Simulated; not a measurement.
# ErO: from a guess to a relaxed structure

The task: take a trial cell of ErO to zero force and stress.

Computed with an electronic-structure code (DFT PBE, scalar-relativistic, plane waves, PAW; 4f electrons in the core of a trivalent norm-conserving potential, unless a step's input says otherwise).

## Step 1: Starting point

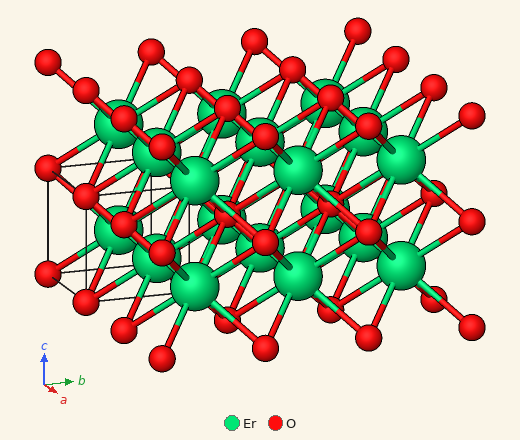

Start, viewed slightly off an axis; erbium green, oxygen red. 3×3×2 cells are drawn. Atoms on the faces are drawn again on the opposite ones.

As a file:

```
Er O
1.0
     3.16090    0.00000    0.00000
     0.00000    3.16090    0.00000
     0.00000    0.00000    3.16090
Er O
1 1
Direct
  0.50000 0.50000 0.50000
  0.00000 0.00000 0.00000
```

A structure generator made this guess: species swapped into a database cell of TiTc (Pm-3m, No. 221), with Er on the Ti sites and O on the Tc sites. The dimensions are guesses.

## Step 2: The guess as it stands, on a coarse mesh

File input.yaml:

```yaml
crystal:
  lattice:
    - [3.16090306, 0.0, 0.0]
    - [0.0, 3.16090306, 0.0]
    - [0.0, 0.0, 3.16090306]
  atoms:
    - { symbol: Er, position: [0.5, 0.5, 0.5] }
    - { symbol: O, position: [0.0, 0.0, 0.0] }
basis:
  ecutwfc: 770
kpoints:
  mp_grid: { grid: [6, 6, 6] }
hamiltonian:
  xc: pbe
  pseudopotentials:
    kind: paw
    paw: { Er: "pseudopotentials/pbe/nc/lanthanide_3plus/Er.nc.paw" }
scf:
  occupations: { method: gaussian, width: 0.1 }
  lower_state_search: "off"
output:
  forces: true
  stress: true
  eigenvalues: true
```

Started as:

```sh
$ dft run input.yaml --threads 1 --pin off --max-ram 2560MiB --backend cpu --events-out ev --progress --plain --runs-dir out
```

Output (excerpt; [...] marks lines left out):

```text
[...]
SCF converged after 7 iterations
Free energy (F): -1797.085558 eV
[...]
E sigma→0 (E₀):  -1797.083918 eV
Entropy (-TS):   -0.003281 eV (-1.641 meV/atom)
Fermi energy:    13.142501 eV
[...]
--- Forces (eV/Å), atoms counted from 1 ---
  atom   1  Er     0.00000000    -0.00000000    -0.00000000
  atom   2  O     -0.00000000    -0.00000000    -0.00000000
[...]
--- Stress (GPa, compression-positive) ---
      -18.239255       0.000000      -0.000000
        0.000000     -18.239255       0.000000
        0.000000       0.000000     -18.239255
  P = ⅓ Tr σ = -18.2393 GPa (-182.393 kbar)
--- Band table (eV; the first three rows and the last of 20) ---
  k-point 0: bands = ["-38.9019", "-12.3492", "-12.3492", "-12.3492", "-6.2927", "9.2581", "9.2581", "9.2581", "11.4985", "11.5112", "11.5112", "18.4857", "18.4857"]
[...]
```

Run time: 2.4 s. Hardware: 1 thread of Intel Xeon at 2.50GHz (Skylake/Cascade Lake), shared host; peak memory 0.3 GiB.

From the probe: pressure -18.2 GPa, largest force 0.00 eV/Å, gap on this mesh none (metal). A guess like this is first relaxed loosely on the coarse mesh.

## Step 3: Coarse relaxation

input.yaml, as its differences from that of step 2:

```diff
@@ -24 +24,6 @@
   eigenvalues: true
+relax:
+  adjacent_minimum: "off"
+  f_tol: 0.04
+  max_steps: 70
+  cell: { stress_tol: 0.4 }
```

Started as:

```sh
$ dft run input.yaml --threads 1 --pin off --max-ram 2560MiB --backend cpu --events-out ev --progress --plain --runs-dir out
```

Output:

```text
Warning: RAYON_NUM_THREADS=1 ignored (pool sized by the plan → 1); use --threads N
Er: read from a norm-conserving record beside PAW files; such a site has no one-centre terms, and under a hybrid no exact exchange with its core (scaled_semilocal), whatever hamiltonian.pseudopotentials.frozen_core_exchange says
Engine: dft, x86_64-unknown-linux-gnu
Pseudopotentials: kind: paw
Pseudopotential: Er, nc, valence charge 11, recommended cutoff 761.918815 eV (normal), <dir>
Pseudopotential: O, paw, valence charge 6, recommended cutoff 420 eV (normal), O.paw
Functional definition: PBE
  parameter kappa = 0.804
  parameter beta = 0.06672455060314922
  exchange = pbe_x(kappa = kappa, mu = beta*pi^2/3)
  correlation = pbe_c(beta = beta)
Crystal: 2 atoms, lattice volume = 31.582 Å³
Basis set: ecut = 770 eV, 1551 PW (Γ), exchange–correlation on 60×60×60 points (8 copies of the dense FFT grid, shifted against one another)
Bands: 13, of which v1, the nominal top of the filled ones, is band 9 counted from 1 (8 counted from 0)
Symmetry: 48 space group operations
Space group: Pm-3m (ITA 221), of the structure as read, at distance tolerance 3.2e-5 Å
k-points: 20 of 216
Non-local potential: Er, projectors of the file, l = 0: 2, l = 1: 2, l = 2: 2, l = 3: 1
Non-local potential: O, projectors of the file, l = 0: 2, l = 1: 2, l = 2: 1
PAW form: soft (Blöchl's): semilocal exchange-correlation on the pseudo side does not see the compensation charge
PAW one-centre angular grid: O, 110 points (default); XC on 64 Gauss nodes
Initial density: superposition of atomic densities (chi_scale 0.1, normalization cell, long waves kept (reshape's long-wave potential 0.00 eV rms))
Initial wavefunctions: pseudopotential atomic-orbital guess
Functional: x = pbe(κ = 0.804, μ = 0.2195149727645171), c = pbe(β = 0.06672455060314922)
SCF iter   1: F=—  HF=-1798.090801 eV  |F-HF|=—  |Δ(HF+E_count)|=         —  Δρ=1.34e-1  dr2=5.73e0  ethr=3.10e-3  ⟨swp⟩=5.1  Hψ=1304  notcnv=0
preconditioner: auto → none  [metal: Δε(μ)=0.072 eV  Ē_g=9.219 eV  σ=0.100 eV  W_gap=0.35  n_scr=6 (ndim 8)  ℏωp=19.8 eV  f_vac=0.000  D(μ)=1.50/eV (n_scr^D=18)  sad-step TF]
SCF iter   2: F=—  HF=-1797.394552 eV  |F-HF|=—  |Δ(HF+E_count)|=   6.96e-1  Δρ=7.19e-2  dr2=1.79e0  ethr=3.10e-3  ⟨swp⟩=2.4  Hψ=545  notcnv=0  defer=5
SCF iter   3: F=—  HF=-1797.085454 eV  |F-HF|=—  |Δ(HF+E_count)|=   3.09e-1  Δρ=4.24e-3  dr2=3.74e-3  ethr=3.10e-3  ⟨swp⟩=3.1  Hψ=489  notcnv=0  defer=6
SCF iter   4: F=—  HF=-1797.085665 eV  |F-HF|=—  |Δ(HF+E_count)|=   2.12e-4  Δρ=8.41e-4  dr2=3.29e-4  ethr=2.20e-5  ⟨swp⟩=2.1  Hψ=553  notcnv=0  defer=5
SCF iter   5: F=—  HF=-1797.085597 eV  |F-HF|=—  |Δ(HF+E_count)|=   6.79e-5  Δρ=2.84e-4  dr2=3.73e-5  ethr=1.94e-6  ⟨swp⟩=1.3  Hψ=264  notcnv=0  defer=5
SCF iter   6: F=—  HF=-1797.085558 eV  |F-HF|=—  |Δ(HF+E_count)|=   3.90e-5  Δρ=2.31e-5  dr2=1.00e-7  ethr=2.19e-7  ⟨swp⟩=1.9  Hψ=301  notcnv=0  defer=5
SCF iter   7: F=-1797.085558 eV  HF=-1797.085558 eV  |F-HF|=6.40e-10  |Δ(HF+E_count)|=   2.97e-8  Δρ=3.54e-6  dr2=1.48e-9  ethr=5.88e-10  ⟨swp⟩=6.9  Hψ=1263  notcnv=0
SCF 1 converged in 7 iterations: F = -1797.085558 eV  dr2 = 1.48e-9
relax step   1: F+E_penalty+E_count = -1797.08555818 eV  Δ(F+E_penalty+E_count) = +0.000e0 eV  max|allowed force component| = 1.594e-30 eV/Å  Δτ_max = 0.0000 Å  P = -18.239 GPa  Ω = 31.582 Å³  (7 SCF iters, dr2 threshold 1.00e-7 eV, accepted)
Crystal: 2 atoms, lattice volume = 27.184 Å³
Basis set: ecut = 770 eV, 1357 PW (Γ), exchange–correlation on 60×60×60 points (8 copies of the dense FFT grid, shifted against one another)
Initial density: handed on by an earlier stage of this run
Initial wavefunctions: those handed on with the density
iter 1 solved again at ethr=3.01e-4 eV; its pass at ethr=3.10e-3 eV (dr2=5.11e-2 eV) is discarded
SCF iter   1: F=—  HF=-1797.499083 eV  |F-HF|=—  |Δ(HF+E_count)|=         —  Δρ=1.20e-2  dr2=5.07e-2  ethr=3.01e-4  ⟨swp⟩=1.4  Hψ=1786  notcnv=0
preconditioner: auto → none  [insulator: Δε(μ)=0.408 eV  Ē_g=18.630 eV  σ=0.100 eV  W_gap=0.54  n_scr=6 (ndim 8)  ℏωp=27.6 eV  f_vac=0.000  D(μ)=1.25/eV (n_scr^D=6)  ε∞_Penn≈3.2]
SCF iter   2: F=—  HF=-1797.488192 eV  |F-HF|=—  |Δ(HF+E_count)|=   1.09e-2  Δρ=4.09e-3  dr2=3.36e-3  ethr=2.98e-4  ⟨swp⟩=2.0  Hψ=363  notcnv=0
SCF iter   3: F=—  HF=-1797.487954 eV  |F-HF|=—  |Δ(HF+E_count)|=   2.38e-4  Δρ=1.14e-3  dr2=1.67e-4  ethr=1.97e-5  ⟨swp⟩=1.4  Hψ=366  notcnv=0
SCF iter   4: F=—  HF=-1797.488025 eV  |F-HF|=—  |Δ(HF+E_count)|=   7.17e-5  Δρ=1.36e-4  dr2=3.99e-6  ethr=9.81e-7  ⟨swp⟩=2.6  Hψ=414  notcnv=0
iter 5 did not close the SCF: its close was put off for the readings that it lacked (scf_convergence_deferred on its scf_iter line)
SCF iter   5: F=-1797.488027 eV  HF=-1797.488027 eV  |F-HF|=4.86e-8  |Δ(HF+E_count)|=   1.61e-6  Δρ=1.68e-5  dr2=7.87e-8  ethr=2.34e-8  ⟨swp⟩=2.2  Hψ=380  notcnv=0
SCF iter   6: F=-1797.488027 eV  HF=-1797.488027 eV  |F-HF|=1.13e-10  |Δ(HF+E_count)|=   1.40e-8  Δρ=1.97e-6  dr2=3.72e-10  ethr=4.63e-10  ⟨swp⟩=3.0  Hψ=1027  notcnv=0
SCF 2 converged in 6 iterations: F = -1797.488027 eV  dr2 = 3.72e-10
relax step   2: F+E_penalty+E_count = -1797.48802679 eV  Δ(F+E_penalty+E_count) = -4.025e-1 eV  max|allowed force component| = 2.630e-30 eV/Å  Δτ_max = 0.0000 Å  P = -9.301 GPa  Ω = 27.184 Å³  energy of the carried Pulay correction = +3.570e-4 eV  (6 SCF iters, dr2 threshold 2.00e-7 eV, accepted)
Crystal: 2 atoms, lattice volume = 23.758 Å³
Basis set: ecut = 770 eV, 1189 PW (Γ), exchange–correlation on 60×60×60 points (8 copies of the dense FFT grid, shifted against one another)
iter 1 solved again at ethr=7.53e-5 eV; its pass at ethr=3.10e-3 eV (dr2=1.28e-2 eV) is discarded
SCF iter   1: F=—  HF=-1797.519285 eV  |F-HF|=—  |Δ(HF+E_count)|=         —  Δρ=7.24e-3  dr2=1.27e-2  ethr=7.53e-5  ⟨swp⟩=1.9  Hψ=1775  notcnv=0
preconditioner: auto → none  [metal: Δε(μ)=0.071 eV  Ē_g=19.474 eV  σ=0.100 eV  W_gap=0.37  n_scr=6 (ndim 8)  ℏωp=29.5 eV  f_vac=0.000  D(μ)=1.21/eV (n_scr^D=6)]
SCF iter   2: F=—  HF=-1797.516966 eV  |F-HF|=—  |Δ(HF+E_count)|=   2.32e-3  Δρ=3.41e-3  dr2=1.63e-3  ethr=7.48e-5  ⟨swp⟩=1.3  Hψ=267  notcnv=0
SCF iter   3: F=—  HF=-1797.516953 eV  |F-HF|=—  |Δ(HF+E_count)|=   1.33e-5  Δρ=5.50e-4  dr2=3.23e-5  ethr=9.59e-6  ⟨swp⟩=2.3  Hψ=355  notcnv=0
SCF iter   4: F=—  HF=-1797.516987 eV  |F-HF|=—  |Δ(HF+E_count)|=   3.44e-5  Δρ=1.03e-4  dr2=1.53e-6  ethr=1.90e-7  ⟨swp⟩=2.8  Hψ=443  notcnv=0
iter 5 did not close the SCF: its close was put off for the readings that it lacked (scf_convergence_deferred on its scf_iter line)
SCF iter   5: F=-1797.516988 eV  HF=-1797.516988 eV  |F-HF|=1.24e-8  |Δ(HF+E_count)|=   9.37e-7  Δρ=9.93e-6  dr2=2.03e-8  ethr=9.00e-9  ⟨swp⟩=2.1  Hψ=370  notcnv=0
SCF iter   6: F=-1797.516988 eV  HF=-1797.516988 eV  |F-HF|=2.05e-11  |Δ(HF+E_count)|=   4.58e-9  Δρ=1.29e-6  dr2=1.21e-10  ethr=1.19e-10  ⟨swp⟩=2.5  Hψ=965  notcnv=0
the search or the solves at the SCF's close seem to have found levels that the self-consistency loop had missed (the run counts 1). By its estimate they hold under 1e-12 electrons; where the run keeps them, the occupations were computed again with them
SCF 3 converged in 6 iterations: F = -1797.516988 eV  dr2 = 1.21e-10
relax step   3: F+E_penalty+E_count = -1797.51698824 eV  Δ(F+E_penalty+E_count) = -2.896e-2 eV  max|allowed force component| = 2.104e-30 eV/Å  Δτ_max = 0.0000 Å  P = +8.641 GPa  Ω = 23.758 Å³  energy of the carried Pulay correction = +6.747e-4 eV  (6 SCF iters, dr2 threshold 2.00e-7 eV, accepted)
Crystal: 2 atoms, lattice volume = 25.064 Å³
Basis set: ecut = 770 eV, 1213 PW (Γ), exchange–correlation on 60×60×60 points (8 copies of the dense FFT grid, shifted against one another)
iter 1 solved again at ethr=1.20e-5 eV; its pass at ethr=3.10e-3 eV (dr2=2.04e-3 eV) is discarded
SCF iter   1: F=—  HF=-1797.551276 eV  |F-HF|=—  |Δ(HF+E_count)|=         —  Δρ=2.92e-3  dr2=2.03e-3  ethr=1.20e-5  ⟨swp⟩=1.4  Hψ=1720  notcnv=0
preconditioner: auto → none  [metal: Δε(μ)=0.073 eV  Ē_g=19.158 eV  σ=0.100 eV  W_gap=0.37  n_scr=6 (ndim 8)  ℏωp=28.7 eV  f_vac=0.000  D(μ)=1.21/eV (n_scr^D=6)]
SCF iter   2: F=—  HF=-1797.550982 eV  |F-HF|=—  |Δ(HF+E_count)|=   2.94e-4  Δρ=1.42e-3  dr2=3.02e-4  ethr=1.19e-5  ⟨swp⟩=1.1  Hψ=263  notcnv=0
SCF iter   3: F=—  HF=-1797.550998 eV  |F-HF|=—  |Δ(HF+E_count)|=   1.60e-5  Δρ=2.09e-4  dr2=4.65e-6  ethr=1.78e-6  ⟨swp⟩=2.4  Hψ=435  notcnv=0
SCF iter   4: F=—  HF=-1797.551012 eV  |F-HF|=—  |Δ(HF+E_count)|=   1.37e-5  Δρ=4.33e-5  dr2=3.12e-7  ethr=2.73e-8  ⟨swp⟩=2.4  Hψ=367  notcnv=0
iter 5 did not close the SCF: its close was put off for the readings that it lacked (scf_convergence_deferred on its scf_iter line)
SCF iter   5: F=-1797.551012 eV  HF=-1797.551012 eV  |F-HF|=2.40e-9  |Δ(HF+E_count)|=   1.70e-7  Δρ=3.80e-6  dr2=3.62e-9  ethr=1.84e-9  ⟨swp⟩=2.1  Hψ=357  notcnv=0
SCF iter   6: F=-1797.551012 eV  HF=-1797.551012 eV  |F-HF|=3.41e-12  |Δ(HF+E_count)|=  9.70e-10  Δρ=5.89e-7  dr2=2.13e-11  ethr=2.13e-11  ⟨swp⟩=1.8  Hψ=833  notcnv=0
SCF 4 converged in 6 iterations: F = -1797.551012 eV  dr2 = 2.13e-11
relax step   4: F+E_penalty+E_count = -1797.55101175 eV  Δ(F+E_penalty+E_count) = -3.402e-2 eV  max|allowed force component| = 2.810e-30 eV/Å  Δτ_max = 0.0000 Å  P = +0.411 GPa  Ω = 25.064 Å³  energy of the carried Pulay correction = +5.490e-4 eV  (6 SCF iters, dr2 threshold 2.00e-7 eV, accepted)
Crystal: 2 atoms, lattice volume = 25.138 Å³
iter 1 solved again at ethr=6.38e-8 eV; its pass at ethr=3.10e-3 eV (dr2=1.09e-5 eV) is discarded
SCF iter   1: F=—  HF=-1797.551107 eV  |F-HF|=—  |Δ(HF+E_count)|=         —  Δρ=1.88e-4  dr2=9.00e-6  ethr=6.38e-8  ⟨swp⟩=2.0  Hψ=1621  notcnv=0
preconditioner: auto → none  [metal: Δε(μ)=0.071 eV  Ē_g=19.125 eV  σ=0.100 eV  W_gap=0.35  n_scr=6 (ndim 8)  ℏωp=28.7 eV  f_vac=0.000  D(μ)=1.20/eV (n_scr^D=6)]
SCF iter   2: F=—  HF=-1797.551111 eV  |F-HF|=—  |Δ(HF+E_count)|=   4.40e-6  Δρ=8.62e-5  dr2=1.12e-6  ethr=5.29e-8  ⟨swp⟩=1.4  Hψ=279  notcnv=0
iter 3 did not close the SCF: its close was put off for the readings that it lacked (scf_convergence_deferred on its scf_iter line)
SCF iter   3: F=-1797.551111 eV  HF=-1797.551111 eV  |F-HF|=1.98e-8  |Δ(HF+E_count)|=   2.84e-8  Δρ=1.57e-5  dr2=2.87e-8  ethr=6.56e-9  ⟨swp⟩=2.5  Hψ=357  notcnv=0
iter 4 did not close the SCF: its close was put off for the readings that it lacked (scf_convergence_deferred on its scf_iter line)
SCF iter   4: F=-1797.551111 eV  HF=-1797.551111 eV  |F-HF|=1.30e-10  |Δ(HF+E_count)|=   2.19e-8  Δρ=2.88e-6  dr2=1.53e-9  ethr=1.69e-10  ⟨swp⟩=2.8  Hψ=414  notcnv=0
iter 5 did not close the SCF: its close was put off for the readings that it lacked (scf_convergence_deferred on its scf_iter line)
SCF iter   5: F=-1797.551111 eV  HF=-1797.551111 eV  |F-HF|=5.46e-12  |Δ(HF+E_count)|=  6.51e-10  Δρ=2.16e-7  dr2=1.18e-11  ethr=9.02e-12  ⟨swp⟩=2.1  Hψ=376  notcnv=0
SCF iter   6: F=-1797.551111 eV  HF=-1797.551111 eV  |F-HF|=2.27e-13  |Δ(HF+E_count)|=  2.27e-13  Δρ=2.97e-8  dr2=6.02e-14  ethr=1.00e-12  ⟨swp⟩=1.1  Hψ=610  notcnv=0
SCF 5 converged in 6 iterations: F = -1797.551111 eV  dr2 = 6.02e-14
relax step   5: F+E_penalty+E_count = -1797.55111145 eV  Δ(F+E_penalty+E_count) = -9.970e-5 eV  max|allowed force component| = 2.235e-30 eV/Å  Δτ_max = 0.0000 Å  P = +0.052 GPa  Ω = 25.138 Å³  energy of the carried Pulay correction = +5.421e-4 eV  (6 SCF iters, dr2 threshold 2.00e-7 eV, accepted)
Basis set: ecut = 770 eV, 1213 PW (Γ), exchange–correlation on 54×54×54 points (8 copies of the dense FFT grid, shifted against one another)
Initial wavefunctions: pseudopotential atomic-orbital guess (no wavefunctions were taken with the density)
iter 1 solved again at ethr=3.87e-7 eV; its pass at ethr=3.10e-3 eV (dr2=6.58e-5 eV) is discarded
SCF iter   1: F=—  HF=-1797.550618 eV  |F-HF|=—  |Δ(HF+E_count)|=         —  Δρ=1.62e-4  dr2=3.42e-7  ethr=3.87e-7  ⟨swp⟩=3.1  Hψ=2007  notcnv=0
preconditioner: auto → none  [metal: Δε(μ)=0.071 eV  Ē_g=19.124 eV  σ=0.100 eV  W_gap=0.35  n_scr=6 (ndim 8)  ℏωp=28.7 eV  f_vac=0.000  D(μ)=1.20/eV (n_scr^D=6)]
SCF iter   2: F=—  HF=-1797.550614 eV  |F-HF|=—  |Δ(HF+E_count)|=   3.92e-6  Δρ=8.20e-5  dr2=8.67e-8  ethr=2.01e-9  ⟨swp⟩=2.1  Hψ=403  notcnv=0
iter 3 did not close the SCF: its close was put off for the readings that it lacked (scf_convergence_deferred on its scf_iter line)
SCF iter   3: F=-1797.550615 eV  HF=-1797.550615 eV  |F-HF|=1.57e-10  |Δ(HF+E_count)|=   1.28e-6  Δρ=1.13e-6  dr2=6.02e-11  ethr=5.10e-10  ⟨swp⟩=2.0  Hψ=381  notcnv=0
iter 4 did not close the SCF: its close was put off for the readings that it lacked (scf_convergence_deferred on its scf_iter line)
SCF iter   4: F=-1797.550615 eV  HF=-1797.550615 eV  |F-HF|=6.82e-12  |Δ(HF+E_count)|=  1.81e-10  Δρ=3.44e-7  dr2=1.03e-11  ethr=1.00e-12  ⟨swp⟩=2.2  Hψ=399  notcnv=0
iter 5 did not close the SCF: its close was put off for the readings that it lacked (scf_convergence_deferred on its scf_iter line)
SCF iter   5: F=-1797.550615 eV  HF=-1797.550615 eV  |F-HF|=0.00e0  |Δ(HF+E_count)|=  1.07e-11  Δρ=8.43e-8  dr2=4.24e-13  ethr=1.00e-12  ⟨swp⟩=1.0  Hψ=260  notcnv=0
iter 6 did not close the SCF: its close was put off for the readings that it lacked (scf_convergence_deferred on its scf_iter line)
SCF iter   6: F=-1797.550615 eV  HF=-1797.550615 eV  |F-HF|=2.27e-13  |Δ(HF+E_count)|=  6.82e-13  Δρ=1.36e-8  dr2=1.16e-14  ethr=1.00e-12  ⟨swp⟩=1.0  Hψ=260  notcnv=0
SCF iter   7: F=-1797.550615 eV  HF=-1797.550615 eV  |F-HF|=2.27e-13  |Δ(HF+E_count)|=  2.27e-13  Δρ=3.20e-9  dr2=7.02e-16  ethr=1.00e-12  ⟨swp⟩=1.3  Hψ=606  notcnv=0
SCF 6 converged in 7 iterations: F = -1797.550615 eV  dr2 = 7.02e-16
relax step   6: F+E_penalty+E_count = -1797.55061525 eV  Δ(F+E_penalty+E_count) = +4.962e-4 eV  max|allowed force component| = 1.742e-30 eV/Å  Δτ_max = 0.0000 Å  P = +0.052 GPa  Ω = 25.138 Å³  stress off target by 5.21e-2 GPa  SCF on the basis re-selected at this cell (its energy is not comparable with the rows above)  (7 SCF iters)
basis re-selected at this cell: Δ(F+E_penalty+E_count) = +4.962e-4 eV, ΔP = -0.000 GPa vs the last step (what re-selecting the basis moved, of the pressure what is left beyond the Pulay correction that the steps carried, after the strain that the cell walked since its last selection, with what the two solves' SCF thresholds leave and, on support functions, any second-order correction that the steps lacked; it is no measure of the basis error at this ecutwfc). The dense FFT grid was sized anew with the basis: this SCF ran on 27×27×27 points, the steps before it on 30×30×30, so part of this shift can come from that change (see relax.cell in the input reference). This SCF's stress stands 5.21e-2 GPa from its target on what of the cell is left free (relax.cell.stress_tol is 4.00e-1 GPa) and its largest allowed force component is 1.74e-30 eV/Å (relax.f_tol is 4.00e-2 eV/Å): within both
SCF converged after 7 iterations
Free energy (F): -1797.550615 eV
Harris-Foulkes:  -1797.550615 eV  (|F-HF|=2.27e-13)
Internal energy: -1797.544601 eV  (E = F + TS)
E sigma→0 (E₀):  -1797.547608 eV
Entropy (-TS):   -0.006014 eV (-3.007 meV/atom)
Fermi energy:    16.944446 eV
--- Per-component energies (eV) ---
  E_band       = -45.455033
  E_kinetic    = 486.137831
  E_local      = -612.361849  (includes V_loc(G=0)·N_el)
  E_nonlocal   = 41.815514
  E_hartree    = 190.312494
  E_xc         = -390.708126
  E_vxc        = -306.406945  (∫ρ·V_xc dr)
  E_paw        = -157.726727  (= ΣΔE_a)
  E_vpaw       = -35.264738  (= ΣTr[D̂ρ^β])
  E_aug_tail   = 0.000166  (compensation charges beyond the density's cutoff)
  E_ewald      = -1355.013904
  E_smearing   = -0.006014  (= −TS)
  E_closure    = -0.000000  (closes the sum)
  Σ components = -1797.550615   (vs F -1797.550615, Δ=0.00e0)
--- Forces (eV/Å), atoms counted from 1 ---
  atom   1  Er     0.00000000     0.00000000    -0.00000000
  atom   2  O     -0.00000000    -0.00000000     0.00000000
  max |Σ_I F_I| component: 2.83e-30 eV/Å
--- Stress (GPa, compression-positive) ---
        0.052122      -0.000000       0.000000
       -0.000000       0.052122      -0.000000
        0.000000      -0.000000       0.052122
  P = ⅓ Tr σ = 0.0521 GPa (0.521 kbar)
--- Band table (eV; the first three rows and the last of 20) ---
  k-point 0: bands = ["-34.7693", "-7.9745", "-7.9745", "-7.9745", "-3.8138", "12.4428", "12.4428", "12.4428", "14.6315", "14.6315", "16.8781", "23.6252", "23.6252"]
  k-point 1: bands = ["-34.7347", "-8.5663", "-7.9298", "-7.9298", "-3.3988", "11.0287", "12.2588", "12.2588", "14.8937", "16.1829", "18.2572", "23.2165", "23.2165"]
  k-point 2: bands = ["-34.6647", "-9.5261", "-7.8386", "-7.8386", "-2.7192", "9.2346", "11.8740", "11.8740", "15.4985", "19.0270", "21.1077", "22.6627", "22.6627"]
  k-point 19: bands = ["-34.3692", "-9.0779", "-9.0779", "-9.0779", "-2.5542", "8.8644", "8.8644", "8.8644", "21.6377", "21.6377", "21.6377", "26.8718", "26.8718"]
--- Relaxed structure (5 steps of the walk, 5 accepted, 1 SCFs on fresh bases) ---
  F+E_penalty+E_count = -1797.55061525 eV   max|allowed force component| = 1.742e-30 eV/Å   (the final SCF, on the basis selected at the relaxed cell)
  cell:  # Å, volume = 25.1377 Å³
    - [2.9293745834559464, -2.3592641818743636e-33, -1.941979360590463e-33]
    - [-2.3592641818743636e-33, 2.9293745834559464, 1.4123486258839729e-33]
    - [-9.148167235839369e-34, 1.4123486258839729e-33, 2.9293745834559464]
  atoms:
    - { symbol: Er, position: [0.5, 0.5, 0.5] }
    - { symbol: O, position: [5.553491720235583e-36, -6.346847680309066e-36, 1.5867119201111795e-37] }
```

Wall time 16 s (1 thread of Intel Xeon at 2.50GHz (Skylake/Cascade Lake), shared host); peak memory 0.32 GiB.

Step by step:

```
step  energy from step 1 (eV/cell)  largest force component (eV/Å)  pressure (GPa)  volume (Å³)
   1                        0.0000                          0.0000          -18.24        31.58
   2                       -0.4025                          0.0000           -9.30        27.18
   3                       -0.4314                          0.0000            8.64        23.76
   4                       -0.4655                          0.0000            0.41        25.06
   5                       -0.4656                          0.0000            0.05        25.14
   6                       -0.4651                          0.0000            0.05        25.14
```

Step 1 is the start. Step 6 repeats the geometry before it on a plane-wave basis chosen anew for that cell, so its energy need not be comparable with the rows above.

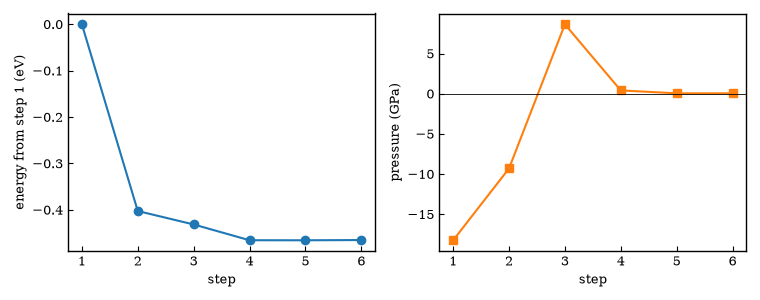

Energy and pressure along the relaxation.

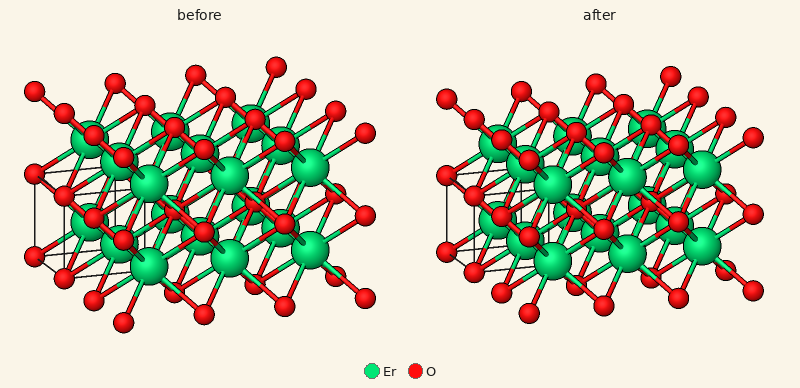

The structure before (left) and after (right) the relaxation, drawn at the same scale.

|  | before | after | change |
| --- | --- | --- | --- |
| a (Å) | 3.161 | 2.929 | -7.3 % |
| b (Å) | 3.161 | 2.929 | -7.3 % |
| c (Å) | 3.161 | 2.929 | -7.3 % |
| volume (Å³/atom) | 15.79 | 12.57 | -20.4 % |
| shortest distance (Å) | 2.737 | 2.537 | -7.3 % |
| space group (0.01 Å) | Pm-3m | Pm-3m | same |

The run keeps the 48 symmetry operations of the start, so it could not have lowered the symmetry.

(Continued in part 2 of 2.)
